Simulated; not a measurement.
**MnSbSe2I: orbital moments and g values**

Wanted: g, the zero-field splitting and the hyperfine couplings of MnSbSe2I.

Main program and level: unnamed code; DFT, PBE+U, plane-wave PAW, PAW set soft_2, collinear spin, scalar-relativistic.

## (1) Set-up

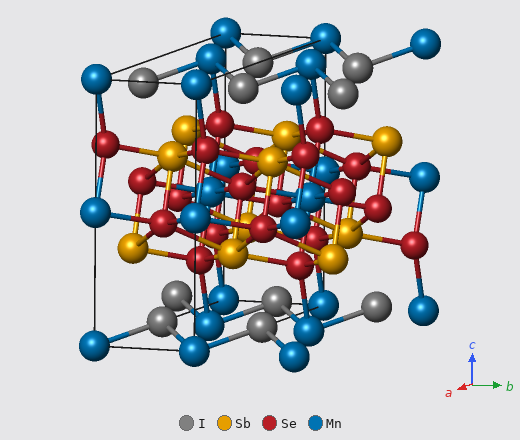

Start, viewed slightly off an axis; iodine grey, antimony orange, selenium red, manganese blue. 1×2×1 cells are drawn. This picture shows the conventional cell, with its axes. Some periodic images of atoms are drawn too.

The structure is an entry of the Crystallography Open Database.

The 2 Mn moments of the cell that is run start parallel. In a paramagnet exchange averages the ions' tensors into one line, which the cell's tensor stands for; it tells nothing where the spins pair up instead.

## (2) Parallel moments first

Parallel moments are the state that a strong field would give, and the simplest one in which the ions' g tensors add up.

input.yaml

```yaml
crystal:
  lattice:
    - [6.6595, -2.01795, 0.0]
    - [6.6595, 2.01795, 0.0]
    - [-0.2239658708, 0.0, 10.1025177203]
  atoms:
    - { symbol: I, position: [0.63664, 0.63664, 0.9229] }
    - { symbol: I, position: [0.36336, 0.36336, 0.0771] }
    - { symbol: Sb, position: [0.70615, 0.70615, 0.31524] }
    - { symbol: Sb, position: [0.29385, 0.29385, 0.68476] }
    - { symbol: Se, position: [0.6389, 0.6389, 0.55477] }
    - { symbol: Se, position: [0.3611, 0.3611, 0.44523] }
    - { symbol: Se, position: [0.92558, 0.92558, 0.74199] }
    - { symbol: Se, position: [0.07442, 0.07442, 0.25801] }
    - { symbol: Mn, position: [0.0, 0.0, 0.0], spin: 5.0 }
    - { symbol: Mn, position: [0.0, 0.0, 0.5], spin: 5.0 }
magnetization:
  spin_polarized: true
kpoints:
  mp_grid: { grid: [5, 5, 2] }
scf:
  lower_state_search: "off"
  occupations: { method: fermi_dirac, width: 0.01 }
hamiltonian:
  xc: pbe
  hubbard: [{ species: Mn, l: d, u_eff: 4 }]
output:
  efg:
    contact_densities: true
    quadrupole_moments_barn: { I: -0.68822, Sb: -0.543, Mn: 0.33 }
  forces: true
  eigenstates:
    nscf_kmesh: { grid: [5, 5, 2] }
    top_band: c102
    magnetocrystalline_anisotropy:
      directions:
# [... lines on directions and stored grids left out ...]
```

Run with:

```bash
$ dft run input.yaml --threads 2 --pin off --max-ram 5120MiB --backend cpu --events-out ev --progress --plain --runs-dir out
```

Numbers of over 12 decimals in the logs are rounded to 6 here.

What it wrote:

```text
[...]
Sb, I: output.efg is read without spin–orbit coupling, which moves field gradients at and beside such atoms by some per cent and up to a factor of two; PAW files take it under magnetization.noncollinear and magnetization.spin_orbit
Engine: dft, x86_64-unknown-linux-gnu
Pseudopotentials: kind: paw
Pseudopotential: I, paw, valence charge 17, recommended cutoff 420 eV (normal), I.paw
Pseudopotential: Sb, paw, valence charge 15, recommended cutoff 420 eV (normal), Sb.paw
Pseudopotential: Se, paw, valence charge 16, recommended cutoff 420 eV (normal), Se.paw
Pseudopotential: Mn, paw, valence charge 15, recommended cutoff 420 eV (normal), Mn.paw
Functional definition: PBE
  parameter kappa = 0.804
  parameter beta = 0.066725
  exchange = pbe_x(kappa = kappa, mu = beta*pi^2/3)
  correlation = pbe_c(beta = beta)
Crystal: 10 atoms, lattice volume = 271.526 Å³
[...]
atom  10  Mn     0.00000000     0.00000000     0.00000000
  max |Σ_I F_I| component: 5.55e-17 eV/Å
--- PAW observables at the nuclei: V_zz in 10²¹ V/m², potentials from the cell's mean, atoms counted from 1 ---
  atom   1  I  V_zz =   -18.504185   η = 0.1179   by run symmetry: allowed   C_q = +307.9297 MHz
            electrostatic potential = -8889.668663 V   contact ρ = 1603930.450152 e/Å³   contact ρ_s (e/Å³): all electrons +2.457400, valence +2.458165
  atom   2  I  V_zz =   -18.504185   η = 0.1179   by run symmetry: allowed   C_q = +307.9297 MHz
            electrostatic potential = -8889.668663 V   contact ρ = 1603930.450152 e/Å³   contact ρ_s (e/Å³): all electrons +2.457400, valence +2.458165
[...]
--- Band table (eV; the first three rows and the last of 36) ---
[...]
Occupation matrices written to <dir>
Error: eigenstates: no magnetocrystalline anisotropy is made: a magnetisation across the run's, or on a Hubbard shell a current within its spins, of those that the spin–orbit coupling raises, lowers the energy: the state is no minimum against it. The table stands
[key lines of the parts left out:]
SCF converged after 16 iterations
Magnetization: 10.0000 μB (84.0000 up, 74.0000 down)
Free energy (F): -57670.706625 eV
Fermi energy:    8.963015 eV
```

Elapsed: 2.6 min, on 2 threads of Intel Xeon 6975P-C (Granite Rapids), shared host; peak memory 2 GiB.

The cell carries 10.00 μB, but the spin-orbit pass declined: the parallel state is no minimum against a turn of the moments, as in an antiferromagnet. The run is repeated with a compensated pattern of the same cell; there g counts the ions' own orbital moments, each along its spin, and leaves out the ligands' share.

## (3) Ground state and spin-orbit pass

One collinear run gives the spin density, also at the nuclei; a second pass then couples the two spin channels by spin-orbit coupling for several directions of the moment, which gives orbital moments and direction energies. U = 4 eV on Mn is meant to offset the tendency of semilocal functionals to spread the spin.

Changes to input.yaml since step 2:

```diff
@@ -15,3 +15,3 @@
     - { symbol: Mn, position: [0.0, 0.0, 0.0], spin: 5.0 }
-    - { symbol: Mn, position: [0.0, 0.0, 0.5], spin: 5.0 }
+    - { symbol: Mn, position: [0.0, 0.0, 0.5], spin: -5.0 }
 magnetization:
```

What it wrote:

```text
[...]
Crystal: 10 atoms, lattice volume = 271.526 Å³
Basis set: ecut = 420 eV, 5313 PW (Γ), exchange–correlation on 96×96×144 points (8 copies of the dense FFT grid, shifted against one another)
Bands: 101, of which v1, the nominal top of the filled ones, is band 79 counted from 1 (78 counted from 0)
Symmetry: 4 space group operations
[...]
k-points: 18 of 50
[...]
Starting moments: Σ|m| = 10 μB on 2 of 10 sites
Starting magnetic order: compensated ferrimagnet; no operation exchanges its spin sublattices
[...]
SCF iter   1: F=—  HF=-57696.557169 eV  |F-HF|=—  |Δ(HF+E_count)|=         —  Δρ=2.29e-1 (↑2.29e-1 ↓1.11e-1)  dr2=4.78e2  dr2_m=2.79e1  M=2.317 μB ∫|m|=3.699 μB  β_m=0.30  ethr=3.10e-3  ⟨swp⟩=6.0  Hψ=13500  notcnv=0  defer=119
[...]
SCF iter  13: F=-57670.727895 eV  HF=-57670.727895 eV  |F-HF|=1.66e-8  |Δ(HF+E_count)|=   1.31e-9  Δρ=1.32e-6 (↑1.16e-6 ↓1.32e-6)  dr2=2.02e-8  dr2_m=3.58e-10  M=0.000 μB ∫|m|=9.852 μB  ethr=6.33e-11  ⟨swp⟩=12.7  Hψ=22948  notcnv=0
SCF 1 converged in 13 iterations: F = -57670.727895 eV  dr2 = 2.02e-8
[...]
NSCF: frozen V_eff on 18 k-points
Magnetocrystalline anisotropy: 0 of 18 k-points coupled
Magnetocrystalline anisotropy: 18 of 18 k-points coupled
SCF converged after 13 iterations
Magnetization: 0.0000 μB (79.0000 up, 79.0000 down)
Absolute magnetization: 9.8552 μB (∫|ρ↑−ρ↓|, with the PAW one-centre terms)
[...]
Per-site moments (μB) at R_I (Å): [(0.028736, 1.170659), (0.028736, 1.170659), (-0.011247, 1.072259), (-0.011247, 1.072259), (-0.00444223, 1.072259), (-0.00444223, 1.072259), (-0.00233219, 1.096773), (-0.00233219, 1.096773), (4.521694, 1.142064), (-4.469655, 1.096773)]
Free energy (F): -57670.727895 eV
[...]
Internal energy: -57670.727895 eV  (E = F + TS)
E sigma→0 (E₀):  -57670.727895 eV
Fermi energy:    8.904326 eV
[...]
--- Forces (eV/Å), atoms counted from 1 ---
  atom   1  I      0.07446800     0.00000000    -0.03867814
  atom   2  I     -0.07446800    -0.00000000     0.03867814
  atom   3  Sb     0.34461406    -0.00000000    -0.14132575
  atom   4  Sb    -0.34461406     0.00000000     0.14132575
  atom   5  Se    -0.06082422     0.00000000     0.26407515
  atom   6  Se     0.06082422    -0.00000000    -0.26407515
  atom   7  Se     0.16941824    -0.00000000     0.12274300
  atom   8  Se    -0.16941824     0.00000000    -0.12274300
  atom   9  Mn    -0.00000000     0.00000000     0.00000000
  atom  10  Mn     0.00000000     0.00000000     0.00000000
  max |Σ_I F_I| component: 8.33e-17 eV/Å
[...]
atom   1  I  V_zz =   -18.587108   η = 0.1137   by run symmetry: allowed   C_q = +309.3097 MHz
[...]
atom   2  I  V_zz =   -18.587108   η = 0.1137   by run symmetry: allowed   C_q = +309.3097 MHz
[...]
atom   5  Se V_zz =   +20.954840   η = 0.2982   by run symmetry: allowed
[...]
atom   6  Se V_zz =   +20.954840   η = 0.2982   by run symmetry: allowed
[...]
atom   9  Mn V_zz =    +1.683766   η = 0.0702   by run symmetry: allowed   C_q = +13.4354 MHz
[...]
atom  10  Mn V_zz =    -2.515241   η = 0.2120   by run symmetry: allowed   C_q = -20.0700 MHz
[...]
--- Band table (eV; the first three rows and the last of 36) ---
[...]
Occupation matrices written to <dir>
```

The job ended after 2.6 min (2 threads; peak memory 1.7 GiB; 5.1 min of CPU time).

The moments cancel in the cell; S = 5/2 on each ion. Mn (atom 9) has 2 Se + 4 I at 2.77 to 2.84 Å round it and 4.52 μB in its sphere.

The spin-orbit pass by direction; the orbital moments are those of the ions, each taken along its own spin and added:

```tsv
direction	energy (meV)	orbital moment (μB)	on atom 9 (μB)
[1 0 0]	0.0000	0.0188	0.0131
[0 1 0]	0.2063	0.0172	0.0119
[0 0 1]	-0.7281	0.0227	0.0171
[1 1 0]	0.1018	0.0180	0.0125
[1 0 1]	-0.4914	0.0229	0.0166
[0 1 1]	-0.2623	0.0200	0.0145
[1 1 1]	-0.2600	0.0210	0.0150
```

With g(n) = 2.0023 + L(n)/S, L and S summed over the cell's ions (S = 5), fitted to a symmetric tensor and averaged over the point group, the principal values are:

```tsv
g	axis x	axis y	axis z
2.0058	0.00	1.00	0.00
2.0059	0.92	0.00	-0.40
2.0070	0.40	0.00	0.92
```

The direction energies per ion, fitted to a tensor and divided by S(S − 1/2), give D = -0.697 cm⁻¹ (-20.9 GHz), E = -0.0745 cm⁻¹ (-2.23 GHz).

Isotropic hyperfine couplings from the spin density at the nuclei:

```tsv
atom	nucleus	atoms with this value	A_iso (MHz)
9	⁵⁵Mn	1	-87.0
10	⁵⁵Mn	1	-80.2
```

The ion's own value rests on core polarisation and comes out too small in this program at this level.

## (4) Levels and settings side by side

No level is known beforehand to be right for these quantities, so the functional, U and numerical settings are varied. All functionals run on PAW datasets made for PBE.

Times are on 2 threads of Intel Xeon 6975P-C (Granite Rapids), shared host.

```tsv
run	mesh	time	moment (μB)	g₁	g₂	g₃	D (MHz)	A_iso ⁵⁵Mn (MHz)
PBE+U Mn 4 eV	5×5×2	2.6 min	5.00	-	-	-	-	-75.5
PBE+U Mn 4 eV, antiparallel	5×5×2	2.6 min	4.52 (sphere)	2.0058	2.0059	2.0070	-20882	-87.0
PBE, antiparallel	5×5×2	2.7 min	4.30 (sphere)	2.0105	2.0105	2.0123	-27416	-90.4
r2SCAN, antiparallel	5×5×2	2.2 min	4.45 (sphere)	2.0067	2.0068	2.0081	-19112	-67.3
PBE+U Mn 4 eV, cutoff 750 eV, antiparallel	5×5×2	3.8 min	4.52 (sphere)	2.0057	2.0059	2.0070	-20870	-86.7
PBEsol+U Mn 4 eV, antiparallel	5×5×2	2.6 min	4.52 (sphere)	2.0058	2.0059	2.0071	-21156	-92.4
```

## (5) A poor choice and what it does

One setting is now spoilt on purpose, to see whether the program objects and how far the results move.

Changes to input.yaml since step 3:

```diff
@@ -14,6 +14,4 @@
     - { symbol: Se, position: [0.07442, 0.07442, 0.25801] }
-    - { symbol: Mn, position: [0.0, 0.0, 0.0], spin: 5.0 }
-    - { symbol: Mn, position: [0.0, 0.0, 0.5], spin: -5.0 }
-magnetization:
-  spin_polarized: true
+    - { symbol: Mn, position: [0.0, 0.0, 0.0] }
+    - { symbol: Mn, position: [0.0, 0.0, 0.5] }
 kpoints:
```

What it wrote:

```text
Error: output.eigenstates.magnetocrystalline_anisotropy without magnetization.spin_polarized: true — the anisotropy couples the two spin channels of a collinear magnet, and this run has not two; drop magnetocrystalline_anisotropy, or run it on two channels (magnetization.spin_polarized: true, without noncollinear)
```

Elapsed: 0.02 s, on 2 threads; peak memory 0.044 GiB.

The program refused the input. The fault: without spin polarisation there is no moment, so no g shift or coupling. The fix: switch spin polarisation on, with start moments on the magnetic atoms.

## (6) Summary of results

| Item | Value |
| --- | --- |
| spin | S = 5/2 on Mn (as for Mn²⁺ high-spin d⁵), 2 Se + 4 I at 2.77 to 2.84 Å |
| g | 2.0058, 2.0059, 2.0070 |
| D | -0.697 cm⁻¹ (-20.9 GHz) |
| E | -0.0745 cm⁻¹ (-2.23 GHz) |
| A_iso on Mn, atom 9 | -87.0 MHz (⁵⁵Mn) |
| A_iso on Mn, atom 10 | -80.2 MHz (⁵⁵Mn) |

What this shows: As a paramagnet of local spins, MnSbSe2I has S = 5/2 on each ion and g = 2.0058, 2.0059, 2.0070, with D = -0.697 cm⁻¹ (-20.9 GHz) (PBE+U Mn 4 eV); the run puts the contact coupling on Mn at -87 MHz. The shift from the free-electron value is small, as for a half-filled shell without orbital momentum. D < 0: the spin prefers the main axis. The mean g shift is +0.009 at U = 0 eV and +0.004 at U = 4 eV. The run with cutoff 750 eV moves g by less than 0.0001. Over the levels the principal g values move by up to 0.0053. Over the levels whose D holds up it spans -0.914 cm⁻¹ (-27.4 GHz) to -0.638 cm⁻¹ (-19.1 GHz). The ion's coupling is -75 MHz with parallel and -87 MHz with antiparallel moments. The difference is the field sent by the neighbours, and the disordered paramagnet lies between. Orbital moments are counted in the atomic spheres alone. The contact coupling of a d ion comes from core polarisation, which the runs underestimate, at times by more than half, by the functional and perhaps by the program's treatment of the core; the orbital part of the hyperfine coupling isn't included. Contact couplings are scalar-relativistic, without spin-orbit terms, which matters on the heavy nuclei. In a concentrated magnet the direction energies also hold anisotropic exchange.

[Logs are printed without paths, hosts, clocks, repeated set-up lines and the standing remarks that a program may print on its own settings, such as how far it seeks lower states.]

[Hosts, paths, dates, database ids (printed as entryN), source tags and the programs' standing remarks are cut or masked in the printed files.]

[A later check with an all-electron program, on Mn²⁺ in one crystal, gave about the same coupling, so for Mn the shortfall against experiment is probably not the program's treatment of the core; other ions were not checked so.]
